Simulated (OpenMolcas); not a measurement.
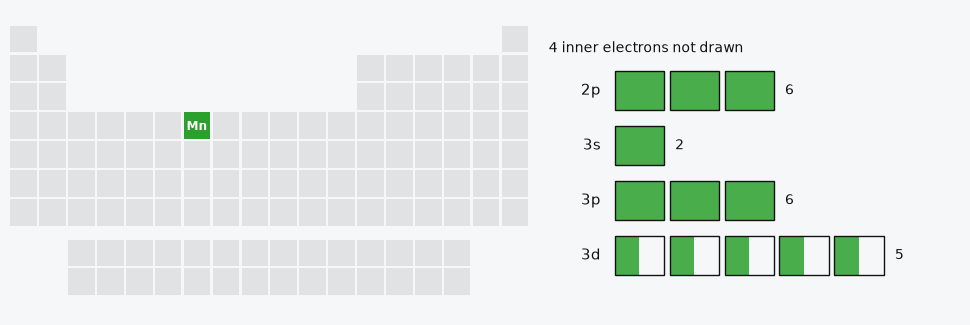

Fig. 1: Left, the place of manganese in the periodic table; right, the outer shells of the leading configuration of the lowest level: a box for each of the 2l + 1 orbitals, shaded by the share of the shell that is filled, with the electron count at the right.

# Multiconfigurational calculation: Mn²⁺ (part 1 of 2)

Mn²⁺, among 6 point charges of −2.2 e at 1.67 Å, tetragonal octahedron (D4h), axial distortion 1.2, whose field is part of the energies. Computed at this level: state-averaged CASSCF, active space 5 electrons in the shell 3d, basis ANO-RCC-VDZP, DKH2 scalar Hamiltonian, spin-orbit coupling by RASSI with atomic mean-field integrals (OpenMolcas).

Input:
```
&GATEWAY
Coord
1

Mn 0.0 0.0 0.0
Basis=ANO-RCC-VDZP
Group=XYZ
NoMove
AngMom=0.0 0.0 0.0
AMFI
XField
3 Angstrom 0
1.670000 0.000000 0.000000 -2.200000
0.000000 1.670000 0.000000 -2.200000
0.000000 0.000000 2.004000 -2.200000
&SEWARD
&RASSCF
FileOrb=start.orb
Symmetry=1
Spin=6
nActEl=5 0 0
Inactive=3 6
Ras2=5 0
CIRoot=1 1 1
SDav=1
CIMx=300
Iter=120 100
PrWF=0.3
OrbListing=Nothing
MaxOrb=0
SupSym
1
10 4 5 6 7 8 11 12 13 14 15
0
>>> COPY $Project.JobIph JOB001
&RASSCF
FileOrb=start.orb
Symmetry=1
Spin=4
nActEl=5 0 0
Inactive=3 6
Ras2=5 0
CIRoot=24 24 1
SDav=24
CIMx=300
Iter=120 100
PrWF=0.3
OrbListing=Nothing
MaxOrb=0
SupSym
1
10 4 5 6 7 8 11 12 13 14 15
0
>>> COPY $Project.JobIph JOB002
&RASSCF
FileOrb=start.orb
Symmetry=1
Spin=2
nActEl=5 0 0
Inactive=3 6
Ras2=5 0
CIRoot=75 75 1
SDav=75
CIMx=300
Iter=120 100
PrWF=0.3
OrbListing=Nothing
MaxOrb=0
SupSym
1
10 4 5 6 7 8 11 12 13 14 15
0
>>> COPY $Project.JobIph JOB003
&RASSI
NrOfJobIphs=3 1 24 75
1
1 2 3 4 5 6 7 8 9 10 11 12 13 14 15 16 17 18 19 20 21 22 23 24
1 2 3 4 5 6 7 8 9 10 11 12 13 14 15 16 17 18 19 20 21 22 23 24 25 26 27
28 29 30 31 32 33 34 35 36 37 38 39 40 41 42 43 44 45 46 47 48 49 50 51
52 53 54 55 56 57 58 59 60 61 62 63 64 65 66 67 68 69 70 71 72 73 74 75
IphNames
JOB001
JOB002
JOB003
EJob
SpinOrbit
DIPRint=1.0
SOCoupling=1000.0
Subsets=2
Property=9
'ANGMOM' 1 'ANGMOM' 2 'ANGMOM' 3 'MLTPL  1' 1 'MLTPL  1' 2 'MLTPL  1' 3
'AMFI' 1 'AMFI' 2 'AMFI' 3
SOProperty=3
'ANGMOM' 1 'ANGMOM' 2 'ANGMOM' 3
```

The file start.orb holds starting orbitals from an earlier step. A driver script formed the levels outside the program, from RASSI's spin-orbit matrix and the active-space energies, averaged over the components of each term or state.

Hardware: 1 thread of Intel Xeon (Granite Rapids), 64 GiB of memory available, shared host.

Launched with:
```bash
OMP_NUM_THREADS=1 MOLCAS_MEM=1689 MOLCAS_PROJECT=a pymolcas a.inp > a.log  # once for each step of the input, in one work folder
```

Log (extracts):
```
--- SEWARD ---
Basis set label: MN.ANO-RCC...5S4P2D1F.

      Electronic valence basis set:
      ------------------
      Associated Effective Charge  25.000000 au
      Associated Actual Charge     25.000000 au
      Nuclear Model: Point charge

      Shell  nPrim  nBasis  Cartesian Spherical Contaminant
         s      21       5        X
         p      15       4        X
         d      10       2                 X
         f       6       1                 X
                  Relativistic Douglas-Kroll-Hess integrals:
                    - DKH order of Hamiltonian: 2
                    - DKH order of Properties : 0
                  Atomic mean-field integrals
--- RASSCF ---
Wave function specifications:
      -----------------------------

      Number of closed shell electrons          18
      Number of electrons in active shells       5
      Max number of holes in RAS1 space          0
      Max nr of electrons in RAS3 space          0
      Number of inactive orbitals                9
      Number of active orbitals                  5
      Number of secondary orbitals              20
      Spin quantum number                      2.5
      State symmetry                             1
Orbital specifications:
      -----------------------

      Symmetry species                           1   2
                                                ag  au
      Frozen orbitals                            0   0
      Inactive orbitals                          3   6
      Active orbitals                            5   0
      RAS1 orbitals                              0   0
      RAS2 orbitals                              5   0
      RAS3 orbitals                              0   0
      Secondary orbitals                         7  13
      Deleted orbitals                           0   0
      Number of basis functions                 15  19
      Number of CSFs                             1
      Number of root(s) required                 1
      Iter CI   SX   CI       RASSCF       Energy    max ROT     max BLB   max BLB  Level Ln srch  Step   QN
          iter iter root      energy       change     param      element    value   shift minimum  type update
 Nr of preliminary CI iterations:   1
      Total energies have been shifted. Add                -1000.00 au
        1   1    6    1  -164.51140564    0.00E+00  -1.26E-01*   8  15 1  1.61E-01*  0.00   0.00    SX    NO
        2   1    7    1  -164.53284044   -2.14E-02*  6.24E-02    6  12 2  1.00E-01*  0.00   0.00    SX    NO
        3   1    6    1  -164.53428766   -1.45E-03* -4.62E-02    5  11 2 -8.89E-02*  0.00   0.00    SX    NO
        4   1    7    1  -164.53578112   -1.49E-03*  4.42E-02    6  12 2  8.09E-02*  0.00   0.00    SX    NO
        5   1    6    1  -164.53617812   -3.97E-04* -1.98E-02    4  10 2 -7.56E-02*  0.00   0.51    LS   YES
        6   1    5    1  -164.54149590   -5.32E-03* -2.15E-03    5  11 2 -5.20E-03*  0.00   1.09    QN   YES
        7   1    4    1  -164.54153479   -3.89E-05*  1.22E-04    6  12 2  3.63E-04*  0.00   0.96    QN   YES
        8   1    4    1  -164.54153488   -8.74E-08* -2.01E-05    6  12 2  2.40E-05   0.00   1.07    QN   YES
        9   1    3    1  -164.54153488   -1.39E-09  -3.86E-06    4  11 1  3.74E-06   0.00   1.13    QN   YES
      Convergence after  9 iterations
       10   1    3    1  -164.54153488   -3.43E-11  -3.86E-06    6  12 2 -7.49E-07   0.00   1.13    QN   YES
      Natural orbitals and occupation numbers for root  1
      sym 1:   1.000000   1.000000   1.000000   1.000000   1.000000
::    RASSCF root number  1 Total energy:  -1164.54153488
--- RASSCF ---
Wave function specifications:
      -----------------------------

      Number of closed shell electrons          18
      Number of electrons in active shells       5
      Max number of holes in RAS1 space          0
      Max nr of electrons in RAS3 space          0
      Number of inactive orbitals                9
      Number of active orbitals                  5
      Number of secondary orbitals              20
      Spin quantum number                      1.5
      State symmetry                             1
Orbital specifications:
      -----------------------

      Symmetry species                           1   2
                                                ag  au
      Frozen orbitals                            0   0
      Inactive orbitals                          3   6
      Active orbitals                            5   0
      RAS1 orbitals                              0   0
      RAS2 orbitals                              5   0
      RAS3 orbitals                              0   0
      Secondary orbitals                         7  13
      Deleted orbitals                           0   0
      Number of basis functions                 15  19
      Number of CSFs                            24
      Number of root(s) required                24
      Iter CI   SX   CI       RASSCF       Energy    max ROT     max BLB   max BLB  Level Ln srch  Step   QN
          iter iter root      energy       change     param      element    value   shift minimum  type update
 Nr of preliminary CI iterations:   1
      Total energies have been shifted. Add                -1000.00 au
        1   1    3    0  -164.36004828    0.00E+00   2.20E-02    8  15 1 -2.57E-02*  0.00   0.00    SX    NO
        2   1    6    0  -164.36077969   -7.31E-04* -1.66E-02    4  12 2 -3.50E-02*  0.00   0.00    SX    NO
        3   1    6    0  -164.36088607   -1.06E-04*  1.66E-02    5  11 2  2.82E-02*  0.00   0.00    SX    NO
        4   1    6    0  -164.36093293   -4.69E-05* -1.58E-02    5  11 2 -2.79E-02*  0.00   0.00    SX    NO
        5   1    6    0  -164.36100714   -7.42E-05*  7.45E-03    5  11 2  2.66E-02*  0.00   0.51    LS   YES
        6   1    5    0  -164.36165457   -6.47E-04*  2.21E-04    5  11 2  8.95E-04*  0.00   1.03    QN   YES
        7   1    4    0  -164.36165519   -6.24E-07*  2.70E-06    6  10 2  1.60E-05   0.00   1.01    QN   YES
        8   1    2    0  -164.36165519   -9.98E-11  -3.49E-07    6  10 2  8.93E-07   0.00   1.03    QN   YES
      Convergence after  8 iterations
        9   1    2    0  -164.36165519   -2.27E-13  -3.49E-07    5  12 1  9.04E-08   0.00   1.03    QN   YES
      Natural orbitals and occupation numbers for root  1
      sym 1:   1.016406   0.051828   1.001500   1.946059   0.984207
      Natural orbitals and occupation numbers for root  2
      sym 1:   1.016406   1.001500   0.051828   0.984207   1.946059
      Natural orbitals and occupation numbers for root  3
      sym 1:   1.950401   0.049599   1.000000   1.000000   1.000000
::    RASSCF root number  1 Total energy:  -1164.45443378
::    RASSCF root number  2 Total energy:  -1164.45443378
::    RASSCF root number  3 Total energy:  -1164.44535623
::    RASSCF root number  4 Total energy:  -1164.42183646
::    RASSCF root number  5 Total energy:  -1164.42183646
::    RASSCF root number  6 Total energy:  -1164.41285508
::    RASSCF root number  7 Total energy:  -1164.40310916
::    RASSCF root number  8 Total energy:  -1164.40159261
::    RASSCF root number  9 Total energy:  -1164.39914766
::    RASSCF root number 10 Total energy:  -1164.39431705
::    RASSCF root number 11 Total energy:  -1164.39431705
::    RASSCF root number 12 Total energy:  -1164.38112287
::    RASSCF root number 13 Total energy:  -1164.36809663
::    RASSCF root number 14 Total energy:  -1164.36278377
::    RASSCF root number 15 Total energy:  -1164.34408533
::    RASSCF root number 16 Total energy:  -1164.34408533
::    RASSCF root number 17 Total energy:  -1164.34321415
::    RASSCF root number 18 Total energy:  -1164.30231136
::    RASSCF root number 19 Total energy:  -1164.29880015
::    RASSCF root number 20 Total energy:  -1164.29880015
::    RASSCF root number 21 Total energy:  -1164.29409103
::    RASSCF root number 22 Total energy:  -1164.26108509
::    RASSCF root number 23 Total energy:  -1164.23900673
::    RASSCF root number 24 Total energy:  -1164.23900673
--- RASSCF ---
Wave function specifications:
      -----------------------------

      Number of closed shell electrons          18
      Number of electrons in active shells       5
      Max number of holes in RAS1 space          0
      Max nr of electrons in RAS3 space          0
      Number of inactive orbitals                9
      Number of active orbitals                  5
      Number of secondary orbitals              20
      Spin quantum number                      0.5
      State symmetry                             1
Orbital specifications:
      -----------------------

      Symmetry species                           1   2
                                                ag  au
      Frozen orbitals                            0   0
      Inactive orbitals                          3   6
      Active orbitals                            5   0
      RAS1 orbitals                              0   0
      RAS2 orbitals                              5   0
      RAS3 orbitals                              0   0
      Secondary orbitals                         7  13
      Deleted orbitals                           0   0
      Number of basis functions                 15  19
      Number of CSFs                            75
      Number of root(s) required                75
      Iter CI   SX   CI       RASSCF       Energy    max ROT     max BLB   max BLB  Level Ln srch  Step   QN
          iter iter root      energy       change     param      element    value   shift minimum  type update
 Nr of preliminary CI iterations:   1
      Total energies have been shifted. Add                -1000.00 au
        1   1    4    0  -164.25468283    0.00E+00  -1.19E-02    7  14 1 -1.14E-02*  0.00   0.00    SX    NO
        2   1    6    0  -164.25493690   -2.54E-04* -9.93E-03    4  12 2 -2.07E-02*  0.00   0.00    SX    NO
        3   1    6    0  -164.25496442   -2.75E-05*  9.97E-03    5  11 2  1.70E-02*  0.00   0.00    SX    NO
        4   1    6    0  -164.25497730   -1.29E-05*  9.61E-03    5  11 2 -1.70E-02*  0.00   0.00    SX    NO
        5   1    6    0  -164.25499613   -1.88E-05*  4.63E-03    5  11 2  1.64E-02*  0.00   0.51    LS   YES
        6   1    4    0  -164.25524735   -2.51E-04* -8.70E-05    6  10 2  3.27E-04*  0.00   1.02    QN   YES
        7   1    3    0  -164.25524744   -9.56E-08*  1.05E-06    4   9 2  1.99E-06   0.00   1.01    QN   YES
        8   1    2    0  -164.25524744   -1.30E-11   1.06E-07    4   9 2  4.86E-07   0.00   1.10    QN   YES
      Convergence after  8 iterations
        9   1    2    0  -164.25524744   -4.55E-13   1.06E-07    4   9 2  3.13E-08   0.00   1.10    QN   YES
      Natural orbitals and occupation numbers for root  1
      sym 1:   1.033104   0.068986   0.044985   1.926462   1.926462
      Natural orbitals and occupation numbers for root  2
      sym 1:   1.733436   0.040463   0.278357   1.141221   1.806522
      Natural orbitals and occupation numbers for root  3
      sym 1:   1.733436   0.040463   0.278357   1.806522   1.141221
::    RASSCF root number  1 Total energy:  -1164.42121544
::    RASSCF root number  2 Total energy:  -1164.40312139
::    RASSCF root number  3 Total energy:  -1164.40312139
::    RASSCF root number  4 Total energy:  -1164.38418641
::    RASSCF root number  5 Total energy:  -1164.38418641
::    RASSCF root number  6 Total energy:  -1164.38166258
::    RASSCF root number  7 Total energy:  -1164.37882129
::    RASSCF root number  8 Total energy:  -1164.37663726
::    RASSCF root number  9 Total energy:  -1164.37265740
::    RASSCF root number 10 Total energy:  -1164.36883940
::    RASSCF root number 11 Total energy:  -1164.36883940
::    RASSCF root number 12 Total energy:  -1164.36874900
::    RASSCF root number 13 Total energy:  -1164.35180735
::    RASSCF root number 14 Total energy:  -1164.35180735
::    RASSCF root number 15 Total energy:  -1164.34714532
::    RASSCF root number 16 Total energy:  -1164.33893155
::    RASSCF root number 17 Total energy:  -1164.33893155
::    RASSCF root number 18 Total energy:  -1164.33799554
::    RASSCF root number 19 Total energy:  -1164.33575168
::    RASSCF root number 20 Total energy:  -1164.33538895
::    RASSCF root number 21 Total energy:  -1164.33205512
::    RASSCF root number 22 Total energy:  -1164.32644306
::    RASSCF root number 23 Total energy:  -1164.32644306
::    RASSCF root number 24 Total energy:  -1164.32102315
::    RASSCF root number 25 Total energy:  -1164.31669683
::    RASSCF root number 26 Total energy:  -1164.30861479
::    RASSCF root number 27 Total energy:  -1164.30861479
::    RASSCF root number 28 Total energy:  -1164.30325992
::    RASSCF root number 29 Total energy:  -1164.29853281
::    RASSCF root number 30 Total energy:  -1164.29724765
```

(Continued in part 2.) Outcome of the run: converged.

Run time: the OpenMolcas run behind this needed 18 s of wall time on one thread of Intel Xeon 6975P-C (Granite Rapids). The machine was shared, so the time is rough.
